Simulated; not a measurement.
Single-point calculation of SiC₆₄ (charge +1) (part 1 of 3)

SiC₆₄ (defect cell, 65 atoms in the cell, total charge +1), computed with DFT PBE, scalar-relativistic, plane waves, PAW, spin-polarised.

The structure derives from an entry of the Crystallography Open Database.

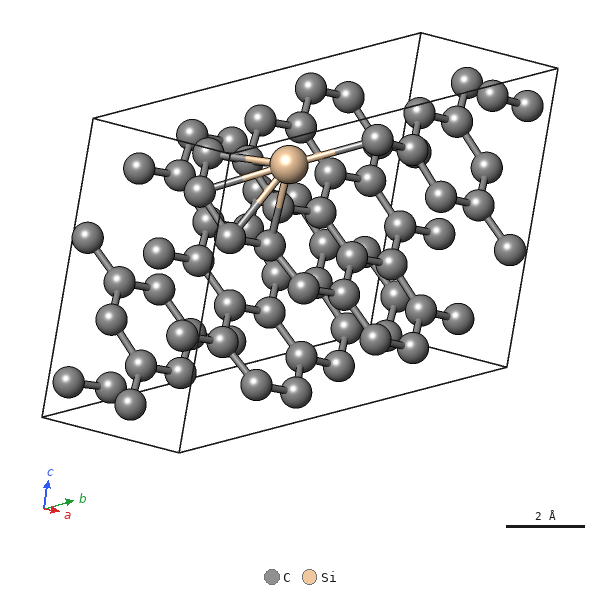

**Figure 1.** The input geometry (ball-and-stick view of the cell of the calculation, seen slightly off an axis). An atom can appear more than once, as a periodic image.

Results in brief:

```csv
quantity,value
outcome,converged
electrons treated,259
free energy,−16697.3477 eV
Fermi energy,8.083 eV
gap on the k-point mesh,none (metallic)
net moment of the cell,0.00 μB
integrated absolute moment,0.00 μB
largest force (length of the vector),0.102 eV/Å
hardware,"4 threads of Arm Neoverse V1, 24 GiB of memory available, shared host"
wall time,9.8 min (CPU time 38 min)
peak memory,3.6 GiB
```

Remarks:

Warnings of the run: some starting moments were not kept. The cell is charged and computed with a neutralising background, so its energy and pressure depend on the cell and aren't those of a real crystal.

Input:
```yaml
crystal:
  lattice:
    - [-4.912115, -2.836011, 6.694023]
    - [4.912115, -2.836011, 6.694023]
    - [0.0, 5.672022, 6.694023]
  atoms:
    - { symbol: C, position: [0.8885167762, 0.2610586944, 0.1391971568] }
    - { symbol: C, position: [0.454429231, 0.0803102224, 0.2036743368] }
    - { symbol: C, position: [0.6321642432, 0.5066979426, 0.1318945054] }
    - { symbol: C, position: [0.9585685913, 0.5841584911, 0.2072030232] }
    - { symbol: C, position: [0.6286974149, 0.251697495, 0.3771141895] }
    - { symbol: C, position: [0.9535861664, 0.3291592689, 0.4506741649] }
    - { symbol: C, position: [0.9470502203, 0.0696713015, 0.6926794267], spin: 0.2 }
    - { symbol: C, position: [0.2085744035, 0.3341954006, 0.2072404521] }
    - { symbol: C, position: [0.3788685816, 0.7516320102, 0.1268930825] }
    - { symbol: C, position: [0.704765054, 0.8299590458, 0.2035857481] }
    - { symbol: C, position: [0.2050315472, 0.0803548156, 0.4531636387] }
    - { symbol: C, position: [0.3788653799, 0.5017442611, 0.3767937663] }
    - { symbol: C, position: [0.7047524463, 0.5805508244, 0.4531040333] }
    - { symbol: C, position: [0.8789657949, 1.0014726892, 0.3771266879] }
    - { symbol: C, position: [0.3789776942, 0.2516598313, 0.6265514315] }
    - { symbol: C, position: [0.6942474128, 0.3226518094, 0.6927358007] }
    - { symbol: C, position: [0.8790712828, 0.7519984494, 0.626762222] }
    - { symbol: C, position: [0.6941971802, 0.0695402227, 0.9457556478] }
    - { symbol: C, position: [0.8886139964, 0.5138937645, 0.8863288726], spin: 0.2 }
    - { symbol: C, position: [0.1337238176, 1.0049934212, 0.1316730174] }
    - { symbol: C, position: [0.1289337617, 0.751578374, 0.3768023546] }
    - { symbol: C, position: [0.455923676, 0.8314448133, 0.4545181979] }
    - { symbol: C, position: [0.1338456803, 0.5065846004, 0.6302848461] }
    - { symbol: C, position: [0.4544396197, 0.5805857981, 0.7033838326] }
    - { symbol: C, position: [0.6253930387, 0.998128373, 0.6233581652] }
    - { symbol: C, position: [0.1411302499, 0.2610881414, 0.886279117] }
    - { symbol: C, position: [0.4516880152, 0.3291078226, 0.9521477854] }
    - { symbol: C, position: [0.6288458996, 0.7520196336, 0.8769805224] }
    - { symbol: C, position: [0.9534086862, 0.8274516419, 0.9519880608] }
    - { symbol: C, position: [0.2049621194, 0.8300122031, 0.7034498253] }
    - { symbol: C, position: [0.2084783573, 0.5841008379, 0.9572461664] }
    - { symbol: C, position: [0.3790239068, 1.0013659192, 0.8768640422] }
    - { symbol: C, position: [0.6177631874, -0.0067336095, 0.1180672252] }
    - { symbol: C, position: [0.8045609185, 0.4302731868, 0.0555201813] }
    - { symbol: C, position: [0.7981246109, 0.1708122724, 0.2978275711] }
    - { symbol: C, position: [0.0574658651, 0.177245932, 0.0553070537] }
    - { symbol: C, position: [0.3724464617, 0.2481843711, 0.1215092336] }
    - { symbol: C, position: [0.5466642446, 0.6699864234, 0.0448772975] }
    - { symbol: C, position: [0.8726023666, 0.7480141381, 0.1214434072] }
    - { symbol: C, position: [0.3727506731, -0.0017573376, 0.3713793298] }
    - { symbol: C, position: [0.5465899811, 0.4196196023, 0.2951392213] }
    - { symbol: C, position: [0.872722889, 0.4985272385, 0.3711484035] }
    - { symbol: C, position: [0.5429473685, 0.1657206385, 0.5409354718] }
    - { symbol: C, position: [0.8633770276, 0.2387905628, 0.6091652734] }
    - { symbol: C, position: [0.8632039182, -0.0140894201, 0.8616055475], spin: 0.2 }
    - { symbol: C, position: [0.126222524, 0.5017861508, 0.124852348] }
    - { symbol: C, position: [0.2970978577, 0.9193459124, 0.0447011241] }
    - { symbol: C, position: [0.1229945335, 0.2482319703, 0.3712375247] }
    - { symbol: C, position: [0.2957216625, 0.6684680662, 0.2936238334] }
    - { symbol: C, position: [0.6226304003, 0.7482666369, 0.3713613186] }
    - { symbol: C, position: [0.1192669104, -0.0066154694, 0.6165203793] }
    - { symbol: C, position: [0.2971275615, 0.4195684467, 0.5445347466] }
    - { symbol: C, position: [0.617752762, 0.4950040809, 0.6163851625] }
    - { symbol: C, position: [0.7929930854, 0.9158525743, 0.5411357643] }
    - { symbol: C, position: [0.2994724405, 0.1707690124, 0.7960224767] }
    - { symbol: C, position: [0.610450069, 0.2388362028, 0.861850243] }
    - { symbol: C, position: [0.7982462255, 0.6726194646, 0.7961505469] }
    - { symbol: C, position: [0.0467976067, 0.9193297822, 0.2950776992] }
    - { symbol: C, position: [0.0469010713, 0.6699673673, 0.5446071857] }
    - { symbol: C, position: [0.3727705624, 0.7483529186, 0.6212852924] }
    - { symbol: C, position: [0.0577651162, 0.4302263348, 0.8025349227], spin: 0.2 }
    - { symbol: C, position: [0.3723930484, 0.4984362326, 0.8712907055] }
    - { symbol: C, position: [0.543074917, 0.9158051086, 0.7910008863] }
    - { symbol: C, position: [0.1228867848, 0.7480154086, 0.8712150675] }
    - { symbol: Si, position: [0.8705571543, 0.2529273645, 0.8765598517], spin: 0.2 }
magnetization:
  spin_polarized: true
total_charge: 1
basis:
  ecutwfc: 420
  fft_grid_basis: typed
kpoints:
  mp_grid: { grid: [3, 3, 3] }
hamiltonian:
  xc: pbe
  pseudopotentials: { kind: paw }
scf:
  occupations: { method: gaussian, width: 0.05 }
output:
  forces: true
  stress: false
  eigenvalues: true
  bader: true
  write_density: true
  volumetric_format: npy
  populations: true
```

Command:
```bash
dft run input.yaml --threads 4 --pin off --max-ram 10240MiB --backend cpu --events-out ev --progress --plain --runs-dir out
```

The program's output:
```
Engine: dft, aarch64-unknown-linux-gnu
Pseudopotentials: kind: paw
Pseudopotential: C, paw, valence charge 4, recommended cutoff 420 eV (normal), C.paw
Pseudopotential: Si, paw, valence charge 4, recommended cutoff 420 eV (normal), Si.paw
Functional definition: PBE
  parameter kappa = 0.804
  parameter beta = 0.06672455060314922
  exchange = pbe_x(kappa = kappa, mu = beta*pi^2/3)
  correlation = pbe_c(beta = beta)
Crystal: 65 atoms, lattice volume = 559.519 Å³
Basis set: ecut = 420 eV, 10931 PW (Γ), exchange–correlation on 120×120×120 points (8 copies of the dense FFT grid, shifted against one another)
Bands: 195, of which v1, the nominal top of the filled ones, is band 130 counted from 1 (129 counted from 0)
Symmetry: 1 space group operations
Space group: P1 (ITA 1), of the structure as read, at distance tolerance 8.2e-5 Å
Magnetic group: BNS 1.1 (UNI 1), of the structure as read, at distance tolerance 8.2e-5 Å
k-points: 14 of 27 (time reversal used)
Non-local potential: C, projectors of the file, l = 0: 2, l = 1: 2, l = 2: 1
Non-local potential: Si, projectors of the file, l = 0: 2, l = 1: 2, l = 2: 2
PAW form: soft (Blöchl's): semilocal exchange-correlation on the pseudo side does not see the compensation charge
PAW one-centre angular grid: C, 110 points (default); XC on 64 Gauss nodes
PAW one-centre angular grid: Si, 110 points (default); XC on 64 Gauss nodes
Initial density: superposition of atomic densities (chi_scale 0.1, normalization cell, long waves kept (reshape's long-wave potential 0.15 eV rms))
Starting moments: Σ|m| = 1 μB on 5 of 65 sites
Initial wavefunctions: pseudopotential atomic-orbital guess
Functional: x = pbe(κ = 0.804, μ = 0.2195149727645171), c = pbe(β = 0.06672455060314922)
SCF iter   1: F=—  HF=-16732.459199 eV  |F-HF|=—  |Δ(HF+E_count)|=         —  Δρ=6.71e-2 (↑6.63e-2 ↓6.71e-2)  dr2=8.91e1  dr2_m=5.11e-2  M=0.065 μB ∫|m|=0.194 μB  β_m=0.30  ethr=3.10e-3  ⟨swp⟩=6.5  Hψ=24967  notcnv=0  defer=958
preconditioner: auto → Resta (q_TF=auto, 2.400 Å⁻¹)  ε∞=3.4  [insulator: Δε(μ)=0.389 eV  Ē_g=16.193 eV  σ=0.050 eV  W_gap=0.67  n_scr=130 (ndim 8)  ℏωp=25.3 eV  f_vac=0.000  D(μ)=4.47/eV (n_scr^D=14)  ε∞_Penn≈3.4]
spin=Collinear: Resta preconditioning applied to the charge; magnetization (m = ρ↑ − ρ↓) channel mixes plain (no charge-response kernel on spin).
SCF iter   2: F=—  HF=-16715.011748 eV  |F-HF|=—  |Δ(HF+E_count)|=    1.74e1  Δρ=4.71e-2 (↑4.65e-2 ↓4.71e-2)  dr2=4.50e1  dr2_m=2.74e-2  M=0.052 μB ∫|m|=0.153 μB  β_m=0.30  ethr=3.10e-3  ⟨swp⟩=2.0  Hψ=9922  notcnv=0  defer=1622
SCF iter   3: F=—  HF=-16697.093121 eV  |F-HF|=—  |Δ(HF+E_count)|=    1.79e1  Δρ=7.27e-3 (↑7.21e-3 ↓7.27e-3)  dr2=1.04e0  dr2_m=1.47e-2  M=0.045 μB ∫|m|=0.122 μB  β_m=0.30  ethr=3.10e-3  ⟨swp⟩=4.0  Hψ=9226  notcnv=0  defer=1640
SCF iter   4: F=—  HF=-16697.167884 eV  |F-HF|=—  |Δ(HF+E_count)|=   7.48e-2  Δρ=4.58e-3 (↑4.53e-3 ↓4.58e-3)  dr2=3.56e-1  dr2_m=8.36e-3  M=0.026 μB ∫|m|=0.091 μB  β_m=0.30  ethr=4.02e-4  ⟨swp⟩=2.8  Hψ=6751  notcnv=0  defer=1626
SCF iter   5: F=—  HF=-16697.301457 eV  |F-HF|=—  |Δ(HF+E_count)|=   1.34e-1  Δρ=1.74e-3 (↑1.74e-3 ↓1.67e-3)  dr2=5.42e-2  dr2_m=4.53e-3  M=0.019 μB ∫|m|=0.073 μB  β_m=0.30  ethr=1.37e-4  ⟨swp⟩=3.3  Hψ=6422  notcnv=0  defer=1626
SCF iter   6: F=—  HF=-16697.339515 eV  |F-HF|=—  |Δ(HF+E_count)|=   3.81e-2  Δρ=9.89e-4 (↑9.60e-4 ↓9.89e-4)  dr2=6.31e-3  dr2_m=2.51e-3  M=0.014 μB ∫|m|=0.058 μB  β_m=0.30  ethr=2.09e-5  ⟨swp⟩=2.4  Hψ=6658  notcnv=0  defer=1626
SCF iter   7: F=—  HF=-16697.343188 eV  |F-HF|=—  |Δ(HF+E_count)|=   3.67e-3  Δρ=6.45e-4 (↑5.88e-4 ↓6.45e-4)  dr2=1.63e-3  dr2_m=1.41e-3  M=0.010 μB ∫|m|=0.046 μB  β_m=0.30  ethr=2.44e-6  ⟨swp⟩=2.1  Hψ=7434  notcnv=0  defer=1626
Mixer restart at iter 7: flushing history
spin-set hold released at iteration 7 (site moments contracting): the magnetisation degrees of freedom join the quasi-Newton model from the next iteration; the mixer history was flushed
SCF iter   8: F=—  HF=-16697.344673 eV  |F-HF|=—  |Δ(HF+E_count)|=   1.49e-3  Δρ=4.80e-4 (↑4.45e-4 ↓4.80e-4)  dr2=8.81e-4  dr2_m=8.11e-4  M=0.007 μB ∫|m|=0.036 μB  β_m=0.65  ethr=6.29e-7  ⟨swp⟩=2.2  Hψ=5149  notcnv=0  defer=1626
SCF iter   9: F=—  HF=-16697.347067 eV  |F-HF|=—  |Δ(HF+E_count)|=   2.39e-3  Δρ=5.56e-5 (↑5.56e-5 ↓5.36e-5)  dr2=5.51e-5  dr2_m=7.95e-6  M=0.000 μB ∫|m|=0.007 μB  β_m=0.71  ethr=3.40e-7  ⟨swp⟩=2.0  Hψ=7470  notcnv=0  defer=1626
SCF iter  10: F=—  HF=-16697.347720 eV  |F-HF|=—  |Δ(HF+E_count)|=   6.53e-4  Δρ=2.42e-5 (↑2.16e-5 ↓2.42e-5)  dr2=9.58e-6  dr2_m=1.23e-6  M=-0.000 μB ∫|m|=0.003 μB  β_m=0.86  ethr=2.13e-8  ⟨swp⟩=2.0  Hψ=7750  notcnv=0  defer=1626
SCF iter  11: F=—  HF=-16697.347735 eV  |F-HF|=—  |Δ(HF+E_count)|=   1.53e-5  Δρ=4.92e-6 (↑4.92e-6 ↓4.34e-6)  dr2=6.16e-7  dr2_m=3.68e-8  M=-0.000 μB ∫|m|=0.001 μB  β_m=0.87  ethr=3.70e-9  ⟨swp⟩=2.0  Hψ=7470  notcnv=0  defer=1626
SCF iter  12: F=—  HF=-16697.347735 eV  |F-HF|=—  |Δ(HF+E_count)|=   2.95e-7  Δρ=1.69e-6 (↑1.61e-6 ↓1.69e-6)  dr2=6.73e-8  dr2_m=6.08e-9  M=-0.000 μB ∫|m|=0.000 μB  β_m=0.87  ethr=3.86e-11  ⟨swp⟩=24.5  Hψ=47767  notcnv=0
SCF iter  13: F=—  HF=-16697.347735 eV  |F-HF|=—  |Δ(HF+E_count)|=   1.33e-8  Δρ=5.40e-7 (↑5.40e-7 ↓5.00e-7)  dr2=5.13e-9  dr2_m=8.64e-10  M=-0.000 μB ∫|m|=0.000 μB  β_m=0.90  ethr=2.60e-11  ⟨swp⟩=3.0  Hψ=12420  notcnv=0
SCF iter  14: F=-16697.347735 eV  HF=-16697.347735 eV  |F-HF|=3.64e-12  |Δ(HF+E_count)|=   2.44e-9  Δρ=1.83e-7 (↑1.66e-7 ↓1.83e-7)  dr2=5.66e-10  dr2_m=7.20e-11  M=-0.000 μB ∫|m|=0.000 μB  ethr=1.98e-12  ⟨swp⟩=2.1  Hψ=9198  notcnv=0
SCF 1 converged in 14 iterations: F = -16697.347735 eV  dr2 = 5.66e-10
  greatest PAW one-centre occupation: 0.818 electrons in one spin orbital (limit 2), on the Si atom at site 64 (counted from 0), in its partial waves of l = 0
```

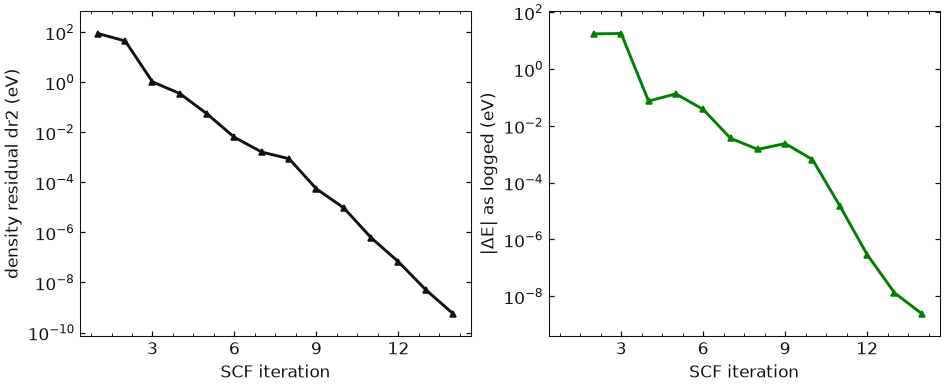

**Figure 2.** Convergence of the self-consistent field: density residual dr2 and size of the energy change against the SCF iteration. The residual falls at every step.

```
WARN: the starting moments were not kept: the SCF closed with an absolute magnetisation of 2.9e-5 μB, where they sum to 1 μB in size (5 sites). That is at most 0.1 of that sum. Measured as dr2_m measures the in/out step, that magnetisation stands 1.7e-11 eV from none, at or under the dr2_threshold of 1.0e-7 eV: it is no larger than a step whose dr2_m would equal this threshold. The system may hold no moment; this SCF shows only that its start led to no more than that. To try another start: raise the starting moments (crystal.atoms[].spin, magnetization.per_species, magnetization.initial_magnetization, or on a non-collinear deck that types none of these the spinor_matrix: blocks that start its atoms; where the total moment is fixed, keep their sum and leave initial_magnetization as it is; typed ones take the place of any that the run laid by itself, positive ones on a crystal's lanthanoids without a Hubbard term where scf.initial_density.shell_occupations: [] is typed) or, if the notice of its spin-set hold's release reads "site moments contracting" or "site moments show no strong build", lengthen the hold (scf.mixing.spin_hold: { on: { confirm: 4 } }). Each may lead to a state that holds a moment. A second SCF, from the converged charge density, with the starting moments and any scf.initial_density.shell_occupations laid on it anew, would have followed, and was not run: the deck does not ask for one (magnetization.retry_lost_moments is false, the default). To let it run, set magnetization.retry_lost_moments: true and run the deck again, where that key's refused combinations let it; where memory then withholds it, that run's warning says so.
SCF converged after 14 iterations
Magnetization: -0.0000 μB (129.5000 up, 129.5000 down)
Absolute magnetization: 0.0000 μB (∫|ρ↑−ρ↓|, with the PAW one-centre terms)
Spin contamination: 0.0000 ħ² per cell (⟨S²⟩ above its minimum at these occupations)
Per-site moments (μB) at R_I (Å): [(7.322340459991563e-8, 0.5856315858994825), (-1.6971365469476675e-7, 0.5840428776656045), (3.9246048309109835e-7, 0.5844314965469289), (-1.6634470597834636e-7, 0.5845578109558792), (-2.675256368576055e-8, 0.5843562010873912), (4.528832782639075e-7, 0.5844360354216337), (-4.5967878117986106e-7, 0.5838344660632907), (1.5823173966296717e-7, 0.5847306293843424), (1.1539346401587912e-7, 0.5841650607564927), (-3.8596267359744273e-7, 0.584302276896093), (3.9698401572167573e-7, 0.5842447055149504), (-1.4329149034691302e-7, 0.5841269828017659), (5.304967297303735e-8, 0.5842014239642737), (-6.231443940908305e-8, 0.5841071725228751), (-4.0907006160616833e-7, 0.584664266643218), (3.2326076540863974e-7, 0.5845479970157861), (1.4515745649151932e-7, 0.5842928067267817), (-4.4766637502847276e-8, 0.5843177853099027), (-3.806200390083199e-7, 0.5856921781179177), (-2.645751092257513e-7, 0.5840887420331131), (-1.7009692454363004e-7, 0.5841674436433729), (9.24721172605725e-9, 0.5846339449900471), (-1.857830695015357e-8, 0.5839147593154232), (3.604128602472954e-8, 0.5842155506249804), (-1.822504998903441e-9, 0.5846370563984564), (-7.621763000211064e-8, 0.5849527044525314), (-7.062479657181643e-8, 0.5840922534025426), (3.9929141639528944e-7, 0.5843495000504997), (-1.1739430646961402e-7, 0.5844984663943759), (9.827092766068207e-8, 0.5843774459831508), (-1.1527081066827068e-7, 0.5846707566319183), (-2.189385054923915e-7, 0.5845260215574083), (4.459286639486645e-7, 0.5843177853099027), (1.7514102271565638e-9, 0.5846206622022955), (-2.5563496277891616e-8, 0.5841071725228751), (3.628907208603975e-7, 0.5840887420331131), (2.840339312761744e-8, 0.584188409803545), (-3.3905594435596096e-7, 0.5841650607564927), (4.3685384878726596e-7, 0.5844984663943759), (-1.4416592539268594e-7, 0.5840428776656045), (-1.1436490313969583e-7, 0.5841269828017659), (-1.7064959900071774e-7, 0.5844360354216337), (1.6287076688602682e-7, 0.584597535137453), (-5.707952250443673e-8, 0.5852593169614765), (-3.2921032014353457e-7, 0.5852074297767145), (3.329713309535596e-8, 0.5847333709293564), (9.196549984582403e-8, 0.584306656219465), (-3.5284694147389975e-7, 0.5845103517717288), (5.1733926276091396e-8, 0.5846490648934296), (1.8150353488664318e-7, 0.5842014239642737), (1.5605060067467656e-8, 0.5838344660632907), (4.429691866732518e-7, 0.584316456903442), (-2.1967905260775008e-7, 0.5844522183896739), (-6.32552077565602e-8, 0.5846370563984564), (4.876069822228415e-7, 0.5845260215574083), (1.1177300109102087e-7, 0.5857997280313818), (-7.810542142194081e-8, 0.5842928067267817), (7.091652850013418e-8, 0.5842821601397529), (1.3448766443619296e-7, 0.5841674436433729), (-1.0745081694245106e-7, 0.5842155506249804), (-4.37499289236853e-7, 0.5839147593154232), (-1.609718646054211e-8, 0.5840922534025426), (-1.084801427932899e-7, 0.5845476602220402), (1.63890719143405e-7, 0.5845178097009905), (-1.0529457651516177e-7, 0.9833142812046551)]
Free energy (F): -16697.347735 eV
Harris-Foulkes:  -16697.347735 eV  (|F-HF|=3.64e-12)
Internal energy: -16697.342035 eV  (E = F + TS)
E sigma→0 (E₀):  -16697.344885 eV
Entropy (-TS):   -0.005701 eV (-0.088 meV/atom)
Fermi energy:    8.083479 eV
--- Per-component energies (eV) ---
  E_band       = -431.030719
  E_kinetic    = 5871.513501
  E_local      = -9718.858024  (includes V_loc(G=0)·N_el)
  E_nonlocal   = 1777.994571
  E_hartree    = 2963.746956
  E_xc         = -3127.875689
  E_vxc        = -3851.446860  (∫ρ·V_xc dr)
  E_paw        = -6870.349082  (= ΣΔE_a)
  E_vpaw       = -437.728544  (= ΣTr[D̂ρ^β])
  E_aug_tail   = 0.000490  (compensation charges beyond the density's cutoff)
  E_ewald      = -7593.514757
  E_smearing   = -0.005701  (= −TS)
  E_closure    = 0.000000  (closes the sum)
  E_deformation_potential = 14.440936  (in the stress; not in F)
  Σ components = -16697.347735   (vs F -16697.347735, Δ=0.00e0)
```
